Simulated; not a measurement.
## Single-point calculation of C5H13Al

C5H13Al, computed with RKS PBE-D4/def2-TZVP.

The geometry comes from this level: PBE0-D4/def2-SVP.

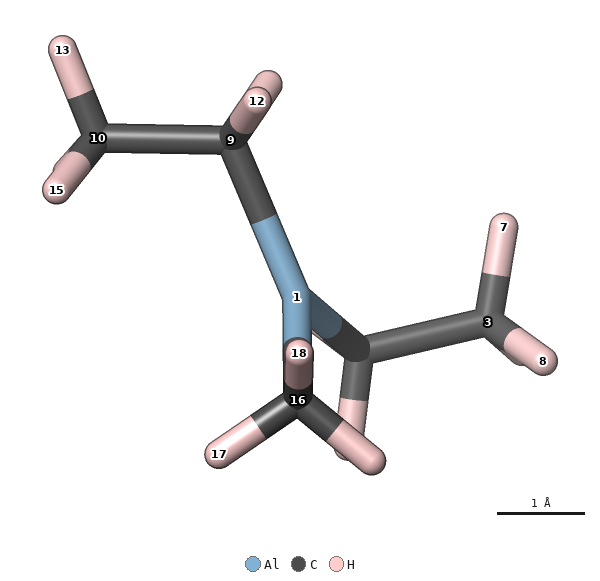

**Figure 1.** The input geometry (stick view, seen at a tilt; atoms are numbered from 1 in the order of the input). Sticks mark near contacts.

## Input file
```yaml
crystal:
  periodic: [false, false, false]
  atoms:
    - {symbol: Al, position_ang: [-0.185909, -0.368053, 0.009483]}
    - {symbol: C, position_ang: [1.788636, -0.382733, 0.000362]}
    - {symbol: C, position_ang: [2.400581, -0.339881, 1.407459]}
    - {symbol: H, position_ang: [2.153835, 0.482053, -0.583519]}
    - {symbol: H, position_ang: [2.153212, -1.280520, -0.531007]}
    - {symbol: H, position_ang: [3.503967, -0.335833, 1.387754]}
    - {symbol: H, position_ang: [2.093705, 0.561325, 1.965676]}
    - {symbol: H, position_ang: [2.101174, -1.210295, 2.016218]}
    - {symbol: C, position_ang: [-1.159118, 1.350245, 0.001417]}
    - {symbol: C, position_ang: [-1.647508, 1.768874, -1.392305]}
    - {symbol: H, position_ang: [-0.508675, 2.141312, 0.416702]}
    - {symbol: H, position_ang: [-2.025046, 1.283905, 0.685605]}
    - {symbol: H, position_ang: [-2.191582, 2.728886, -1.377864]}
    - {symbol: H, position_ang: [-0.813181, 1.892951, -2.103982]}
    - {symbol: H, position_ang: [-2.333853, 1.024699, -1.831127]}
    - {symbol: C, position_ang: [-1.179981, -2.061916, 0.000016]}
    - {symbol: H, position_ang: [-1.332867, -2.405742, -1.039657]}
    - {symbol: H, position_ang: [-2.181191, -1.978012, 0.453506]}
    - {symbol: H, position_ang: [-0.636219, -2.871265, 0.515271]}
basis:
  gaussian: {orbitals: def2-TZVP, initial_orbitals: start.molden}
hamiltonian: {xc: pbe, dispersion: d4}
scf: {omitted_lower_state_checks: [starts]}
output: {orbitals: {seedname: orbitals}}
```

Command:
```bash
dft run in.yaml --threads 2 --pin off --events-out ev --progress --plain --max-ram 32768MiB --backend cuda --devices 0, --max-vram 18GiB
```

## Output
```
Functional definition: PBE
  name "PBE"
  cite "Perdew, Burke & Ernzerhof, Phys. Rev. Lett. 77, 3865 (1996) doi:10.1103/PhysRevLett.77.3865"
  parent pbe
  parameter kappa = 0.804
  parameter beta = 0.06672455060314922
  exchange = pbe_x(kappa = kappa, mu = beta*pi^2/3)
  correlation = pbe_c(beta = beta)
these checks for a lower state are left out or cut short: starts
1731 factors; their error is unknown
mean field evaluation 1: about -11984.9051 eV, gradient 1.1e1 eV
mean field evaluation 2: about -11985.0246 eV, gradient 1.2e-1 eV
mean field evaluation 4: about -11984.9704 eV, gradient 5.2e-4 eV
mean field -11984.97035188 eV, -440.4395367270 hartree, gradient 1.3e-5 eV, S^2 0.000000; 0 other end points of the search recorded, 0 dependent functions left out
reference -11984.97041000 eV, -440.4395388627 hartree; 28, 28 occupied and 242, 242 virtual orbitals, 1731 factors
Total energy: -11985.32303398 eV, -440.4524975551 hartree
Checks for a lower state left out: starts
```

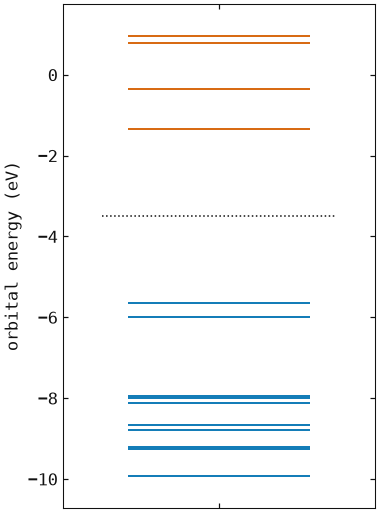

**Figure 2.** Orbital energies near the frontier; the dotted line parts filled from empty levels, and levels within 0.02 eV of each other stand side by side. Highest filled −5.66 eV, lowest empty −1.35 eV, 4.31 eV apart.

## Results in brief

```tsv
quantity	value
outcome	converged
total energy	−11985.3230 eV
mean-field energy	−11984.9704 eV
dispersion energy	−0.3526 eV
SCF solution under orbital rotations	stable
HOMO	−5.66 eV
LUMO	−1.35 eV
hardware	2 CPU threads and a GPU, shared host
wall time	7 s (CPU time 3.4 s; the host was busy)
peak memory	0.81 GiB
```

Hardware used: one NVIDIA H100 GPU, with 2 threads of AMD EPYC 7R13. The machine and GPU were shared with other jobs. The program was a development build.
